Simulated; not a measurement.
Field-gradient calculation of InSe

- system: InSe (P6₃/mmc, 8 atoms in the cell)
- method: DFT, PBE, plane waves, PAW, no spin polarisation

The structure derives from an entry of the Crystallography Open Database. Figures and captions count atoms from 1; the log counts them from 0 in places.

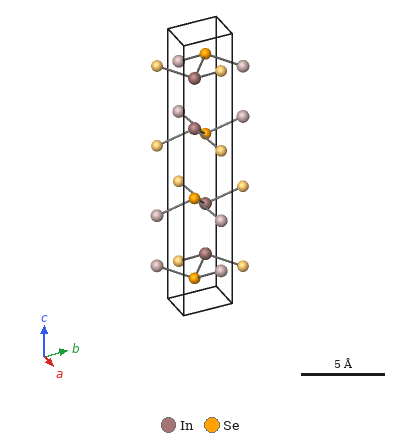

Fig. 1: The structure as given in the input (ball-and-stick view of the cell of the calculation, seen slightly off an axis; neighbours outside the cell are drawn fainter).

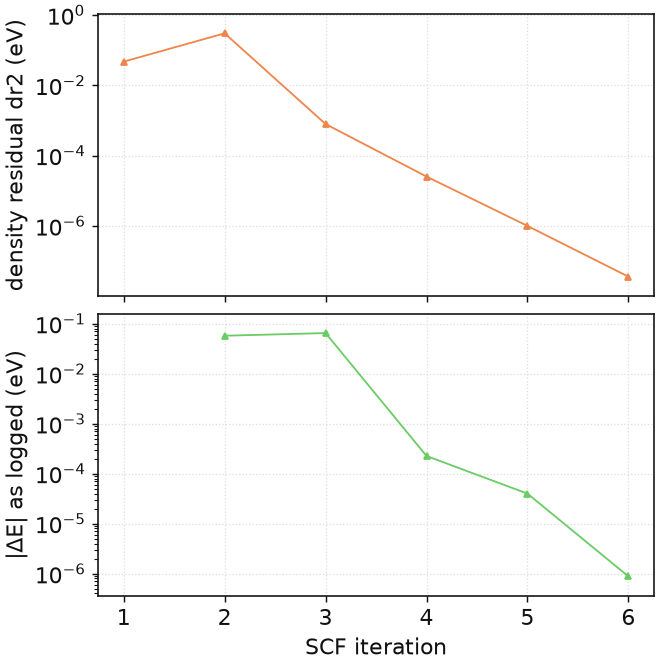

Fig. 2: Convergence of the self-consistent field: density residual dr2 and size of the energy change against the SCF iteration. The residual comes down, with one marked jump up, by a factor of about 6, at step 2.

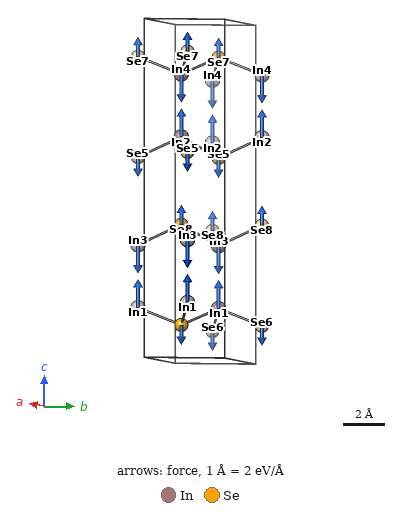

Fig. 3: Forces on the atoms as blue arrows (ball-and-stick view of the cell of the calculation, seen at an oblique angle; neighbours outside the cell are drawn fainter; atoms are numbered from 1 in the order of the input). The largest act on all 4 In atoms (2.88 eV/Å); all 4 Se atoms (2.01 eV/Å). The geometry is not a stationary point of this energy.

These pictures come from the run below.

## Input file
```yaml
crystal:
  lattice:
    - [4.0499987506, 0.0, 0.0]
    - [-2.0249993753, 3.5074018033, 0.0]
    - [0.0, 0.0, 16.93]
  atoms:
    - { symbol: In, position: [0.3333333333, 0.6666666667, 0.157] }
    - { symbol: In, position: [0.6666666667, 0.3333333333, 0.657] }
    - { symbol: In, position: [0.3333333333, 0.6666666667, 0.343] }
    - { symbol: In, position: [0.6666666667, 0.3333333333, 0.843] }
    - { symbol: Se, position: [0.3333333333, 0.6666666667, 0.602] }
    - { symbol: Se, position: [0.6666666667, 0.3333333333, 0.102] }
    - { symbol: Se, position: [0.3333333333, 0.6666666667, 0.898] }
    - { symbol: Se, position: [0.6666666667, 0.3333333333, 0.398] }
kpoints:
  mp_grid: { grid: [13, 13, 3] }
scf:
  occupations: { method: fermi_dirac, width: 0.05 }
hamiltonian:
  xc: pbe
  pseudopotentials: { kind: paw }
output:
  forces: true
  stress: true
  populations: true
  efg: { quadrupole_moments_barn: { In: 0.772 }, contact_densities: true }
basis:
  ecutrho_ratio: 4
  xc_grid: 3
```

Launched with:
```bash
dft run input.yaml --threads 1 --pin off --max-ram 3072MiB --backend cpu --events-out ev --progress --plain --runs-dir out
```

## Output
```
In: output.efg is read without spin–orbit coupling, which moves field gradients at and beside such atoms by some per cent and up to a factor of two; PAW files take it under magnetization.noncollinear and magnetization.spin_orbit
Engine: dft, x86_64-unknown-linux-gnu
Pseudopotentials: kind: paw
Pseudopotential: In, paw, valence charge 13, recommended cutoff 420 eV (normal), In.paw
Pseudopotential: Se, paw, valence charge 16, recommended cutoff 420 eV (normal), Se.paw
Functional definition: PBE
  parameter kappa = 0.804
  parameter beta = 0.06672455060314922
  exchange = pbe_x(kappa = kappa, mu = beta*pi^2/3)
  correlation = pbe_c(beta = beta)
Crystal: 8 atoms, lattice volume = 240.490 Å³
Basis set: ecut = 420 eV, 4701 PW (Γ), exchange–correlation on 90×90×360 points (27 copies of the dense FFT grid, shifted against one another)
Bands: 70, of which v1, the nominal top of the filled ones, is band 58 counted from 1 (57 counted from 0)
Symmetry: 24 space group operations
Space group: P63/mmc (ITA 194), of the structure as read, at distance tolerance 6.2e-5 Å
k-points: 42 of 507
Non-local potential: In, projectors of the file, l = 0: 2, l = 1: 2, l = 2: 2, l = 3: 2
Non-local potential: Se, projectors of the file, l = 0: 2, l = 1: 2, l = 2: 3, l = 3: 1
PAW form: soft (Blöchl's): semilocal exchange-correlation on the pseudo side does not see the compensation charge
PAW one-centre angular grid: In, 590 points (default); XC on 64 Gauss nodes
PAW one-centre angular grid: Se, 590 points (default); XC on 64 Gauss nodes
Initial density: superposition of atomic densities (neutral atoms: chi_scale 0, normalization atom), corrected by the library's trained network
Initial wavefunctions: pseudopotential atomic-orbital guess
Functional: x = pbe(κ = 0.804, μ = 0.2195149727645171), c = pbe(β = 0.06672455060314922)
SCF iter   1: F=—  HF=-44269.991317 eV  |F-HF|=—  |Δ(HF+E_count)|=         —  Δρ=1.93e-3  dr2=4.71e-2  ethr=1.77e-3  ⟨swp⟩=6.0  Hψ=11738  notcnv=0  defer=19
preconditioner: auto → LDOS  [insulator: Δε(μ)=0.139 eV  Ē_g=14.247 eV  σ=0.050 eV  W_gap=0.60  n_scr=66 (ndim 8)  ℏωp=20.9 eV  f_vac=0.138  D(μ)=0.27/eV (n_scr^D=2)  ε∞_Penn≈3.1  β→1.0]
SCF iter   2: F=—  HF=-44270.048945 eV  |F-HF|=—  |Δ(HF+E_count)|=   5.76e-2  Δρ=4.30e-3  dr2=3.01e-1  ethr=4.06e-5  ⟨swp⟩=3.0  Hψ=5606  notcnv=0  defer=231
SCF iter   3: F=—  HF=-44269.983818 eV  |F-HF|=—  |Δ(HF+E_count)|=   6.51e-2  Δρ=3.79e-4  dr2=7.90e-4  ethr=4.06e-5  ⟨swp⟩=3.0  Hψ=5176  notcnv=0  defer=231
SCF iter   4: F=—  HF=-44269.983592 eV  |F-HF|=—  |Δ(HF+E_count)|=   2.26e-4  Δρ=7.68e-5  dr2=2.53e-5  ethr=6.81e-7  ⟨swp⟩=2.0  Hψ=4399  notcnv=0  defer=231
SCF iter   5: F=—  HF=-44269.983632 eV  |F-HF|=—  |Δ(HF+E_count)|=   3.99e-5  Δρ=1.82e-5  dr2=1.00e-6  ethr=2.18e-8  ⟨swp⟩=2.0  Hψ=5343  notcnv=0  defer=231
SCF iter   6: F=-44269.983632 eV  HF=-44269.983631 eV  |F-HF|=7.90e-8  |Δ(HF+E_count)|=   8.80e-7  Δρ=4.19e-6  dr2=3.60e-8  ethr=8.62e-11  ⟨swp⟩=10.8  Hψ=14763  notcnv=0
SCF 1 converged in 6 iterations: F = -44269.983632 eV  dr2 = 3.60e-8
  greatest PAW one-centre occupation: 1.000 electrons in one spin orbital (limit 2), on the Se atom at site 7 (counted from 0), in its partial waves of l = 2
SCF converged after 6 iterations
Free energy (F): -44269.983632 eV
Harris-Foulkes:  -44269.983631 eV  (|F-HF|=7.90e-8)
Internal energy: -44269.981120 eV  (E = F + TS)
E sigma→0 (E₀):  -44269.982376 eV
Entropy (-TS):   -0.002511 eV (-0.314 meV/atom)
Fermi energy:    7.450430 eV
--- Per-component energies (eV) ---
  E_band       = -1878.065917
  E_kinetic    = 1456.211781
  E_local      = -16629.159597  (includes V_loc(G=0)·N_el)
  E_nonlocal   = -915.035194
  E_hartree    = 7669.961748
  E_xc         = -1281.470062
  E_vxc        = -794.323614  (∫ρ·V_xc dr)
  E_paw        = -24264.306599  (= ΣΔE_a)
  E_vpaw       = -335.678079  (= ΣTr[D̂ρ^β])
  E_aug_tail   = -0.002240  (compensation charges beyond the density's cutoff)
  E_ewald      = -10306.180958
  E_smearing   = -0.002511  (= −TS)
  E_closure    = 0.000000  (closes the sum)
  Σ components = -44269.983632   (vs F -44269.983632, Δ=0.00e0)
--- Forces (eV/Å), atoms counted from 1 ---
  atom   1  In    -0.00000000     0.00000000     2.88076978
  atom   2  In     0.00000000     0.00000000     2.88076978
  atom   3  In    -0.00000000    -0.00000000    -2.88076978
  atom   4  In    -0.00000000     0.00000000    -2.88076978
  atom   5  Se     0.00000000    -0.00000000    -2.00736467
  atom   6  Se    -0.00000000    -0.00000000    -2.00736467
  atom   7  Se     0.00000000     0.00000000     2.00736467
  atom   8  Se    -0.00000000     0.00000000     2.00736467
  max |Σ_I F_I| component: 2.89e-17 eV/Å
--- Stress (GPa, compression-positive) ---
       10.448389       0.000000       0.000000
        0.000000      10.448389       0.000000
        0.000000       0.000000       1.816652
  P = ⅓ Tr σ = 7.5711 GPa (75.711 kbar)
--- PAW observables at the nuclei: V_zz in 10²¹ V/m², potentials from the cell's mean, atoms counted from 1 ---
  atom   1  In V_zz =    -2.891129   η = 0.0000   by run symmetry: allowed   C_q = -53.9684 MHz
            electrostatic potential = -7935.676327 V   contact ρ = 1133018.079312 e/Å³
  atom   2  In V_zz =    -2.891129   η = 0.0000   by run symmetry: allowed   C_q = -53.9684 MHz
            electrostatic potential = -7935.676327 V   contact ρ = 1133018.079312 e/Å³
  atom   3  In V_zz =    -2.891129   η = 0.0000   by run symmetry: allowed   C_q = -53.9684 MHz
            electrostatic potential = -7935.676327 V   contact ρ = 1133018.079312 e/Å³
  atom   4  In V_zz =    -2.891129   η = 0.0000   by run symmetry: allowed   C_q = -53.9684 MHz
            electrostatic potential = -7935.676327 V   contact ρ = 1133018.079312 e/Å³
  atom   5  Se V_zz =   -19.230131   η = 0.0000   by run symmetry: allowed
            electrostatic potential = -4709.454443 V   contact ρ = 262880.490345 e/Å³
  atom   6  Se V_zz =   -19.230131   η = 0.0000   by run symmetry: allowed
            electrostatic potential = -4709.454443 V   contact ρ = 262880.490345 e/Å³
  atom   7  Se V_zz =   -19.230131   η = 0.0000   by run symmetry: allowed
            electrostatic potential = -4709.454443 V   contact ρ = 262880.490345 e/Å³
  atom   8  Se V_zz =   -19.230131   η = 0.0000   by run symmetry: allowed
            electrostatic potential = -4709.454443 V   contact ρ = 262880.490345 e/Å³
--- Band table (eV; the first three rows and the last of 42) ---
  k-point 0: bands = ["-40.7141", "-40.7141", "-40.7141", "-40.7141", "-40.7141", "-40.7141", "-40.7141", "-40.7141", "-40.6294", "-40.6294", "-40.6294", "-40.6294", "-40.6294", "-40.6294", "-40.6294", "-40.6294", "-40.6019", "-40.6019", "-40.6018", "-40.6018", "-7.9084", "-7.8971", "-7.8089", "-7.7912", "-7.7173", "-7.7173", "-7.7169", "-7.7169", "-7.6981", "-7.6981", "-7.6978", "-7.6978", "-7.5147", "-7.5147", "-7.5146", "-7.5146", "-7.4438", "-7.4438", "-7.4436", "-7.4436", "-6.7384", "-6.6090", "-6.5613", "-6.4298", "1.6024", "1.9461", "3.0849", "3.7879", "5.0554", "5.0554", "5.1145", "5.1145", "5.1537", "5.1537", "5.2143", "5.2143", "6.0182", "7.0135", "7.3102", "7.7956", "8.6106", "8.9642", "11.1607", "11.1607", "11.3056", "11.3056", "11.8091", "11.8091", "12.0038", "12.0038"]
  k-point 1: bands = ["-40.7141", "-40.7141", "-40.7141", "-40.7141", "-40.7141", "-40.7141", "-40.7141", "-40.7141", "-40.6294", "-40.6294", "-40.6294", "-40.6294", "-40.6294", "-40.6294", "-40.6294", "-40.6294", "-40.6019", "-40.6019", "-40.6018", "-40.6018", "-7.9059", "-7.9003", "-7.8041", "-7.7953", "-7.7172", "-7.7172", "-7.7170", "-7.7170", "-7.6980", "-7.6980", "-7.6979", "-7.6979", "-7.5147", "-7.5147", "-7.5146", "-7.5146", "-7.4437", "-7.4437", "-7.4436", "-7.4436", "-6.7184", "-6.6645", "-6.5052", "-6.4503", "1.6703", "1.8363", "3.2696", "3.6121", "5.0652", "5.0652", "5.0911", "5.0911", "5.1775", "5.1775", "5.2042", "5.2042", "6.2195", "6.6584", "7.5531", "7.7394", "8.6964", "8.8740", "11.1903", "11.1903", "11.2609", "11.2609", "11.8661", "11.8661", "11.9616", "11.9616"]
  k-point 2: bands = ["-40.7141", "-40.7141", "-40.7141", "-40.7141", "-40.7141", "-40.7141", "-40.7141", "-40.7141", "-40.6294", "-40.6294", "-40.6294", "-40.6294", "-40.6294", "-40.6294", "-40.6294", "-40.6294", "-40.6019", "-40.6018", "-40.6018", "-40.6018", "-7.9444", "-7.9326", "-7.8772", "-7.8622", "-7.7123", "-7.7120", "-7.6958", "-7.6953", "-7.6928", "-7.6925", "-7.6353", "-7.6338", "-7.5183", "-7.5181", "-7.5147", "-7.5146", "-7.4453", "-7.4452", "-7.4442", "-7.4440", "-6.6760", "-6.5488", "-6.5092", "-6.3789", "1.6301", "1.9361", "3.0985", "3.6272", "4.6307", "4.7087", "4.7327", "4.9264", "4.9658", "5.0304", "5.0710", "5.1378", "6.3275", "7.3748", "7.5046", "8.1190", "8.8638", "9.2002", "10.8992", "11.0900", "11.3031", "11.4426", "11.5880", "11.8315", "11.9829", "12.1782"]
  k-point 41: bands = ["-40.7141", "-40.7141", "-40.7141", "-40.7141", "-40.7140", "-40.7140", "-40.7140", "-40.7140", "-40.6295", "-40.6295", "-40.6295", "-40.6295", "-40.6294", "-40.6294", "-40.6294", "-40.6294", "-40.6017", "-40.6017", "-40.6017", "-40.6017", "-8.2376", "-8.2368", "-8.2190", "-8.2182", "-7.6506", "-7.6503", "-7.6120", "-7.6119", "-7.5691", "-7.5690", "-7.5387", "-7.5385", "-7.5263", "-7.5263", "-7.4819", "-7.4814", "-7.4658", "-7.4657", "-7.3561", "-7.3560", "-5.2804", "-5.2718", "-5.2316", "-5.2228", "0.3218", "0.3354", "0.7411", "0.7544", "2.4357", "2.5004", "2.6935", "2.7681", "4.3594", "4.4755", "4.7745", "4.8558", "6.1042", "6.1998", "9.6585", "9.6823", "9.7284", "9.9095", "11.2659", "11.4094", "11.7499", "12.1253", "12.2556", "12.4298", "12.7473", "12.8155"]
--- Löwdin populations: 8 sites ---
  site symbol       q [e]
     0     In     12.7407
     1     In     12.7407
     2     In     12.7407
     3     In     12.7407
     4     Se     16.1975
     5     Se     16.1975
     6     Se     16.1975
     7     Se     16.1975
  spilling = 0.002130 (of n_electrons = 116.000000)
```

## File populations.tsv
```
# site	symbol	l	j	q
# orbitals = lowdin
# n_electrons = 116.000000
# spilling = 0.002130
0	In	0_5S	-	1.132563
0	In	1_5P	-	1.624113
0	In	2_4D	-	9.984038
1	In	0_5S	-	1.132563
1	In	1_5P	-	1.624113
1	In	2_4D	-	9.984038
2	In	0_5S	-	1.132563
2	In	1_5P	-	1.624113
2	In	2_4D	-	9.984038
3	In	0_5S	-	1.132563
3	In	1_5P	-	1.624113
3	In	2_4D	-	9.984038
4	Se	0_4S	-	1.678692
4	Se	1_4P	-	4.519172
4	Se	2_3D	-	9.999665
5	Se	0_4S	-	1.678692
5	Se	1_4P	-	4.519172
5	Se	2_3D	-	9.999665
6	Se	0_4S	-	1.678692
6	Se	1_4P	-	4.519172
6	Se	2_3D	-	9.999665
7	Se	0_4S	-	1.678692
7	Se	1_4P	-	4.519172
7	Se	2_3D	-	9.999665
```

## Results in brief

- outcome: converged
- space group (tolerance 0.01 Å): P6₃/mmc (194)
- electrons treated: 116
- free energy: −44269.9836 eV
- Fermi energy: 7.450 eV
- pressure: 7.57 GPa
- field gradient V_zz (10²¹ V/m²): In −2.89, In −2.89, In −2.89, In −2.89, Se −19.23, Se −19.23, Se −19.23, Se −19.23
- largest force (length of the vector): 2.881 eV/Å
- hardware: 1 thread of Intel Xeon (Granite Rapids), 64 GiB of memory available, shared host
- wall time: 26 s
- peak memory: 0.92 GiB

Settings chosen away from the usual ones: basis.ecutrho_ratio = 4, basis.xc_grid = 3. Warnings of the run: the field gradients leave out spin–orbit coupling.
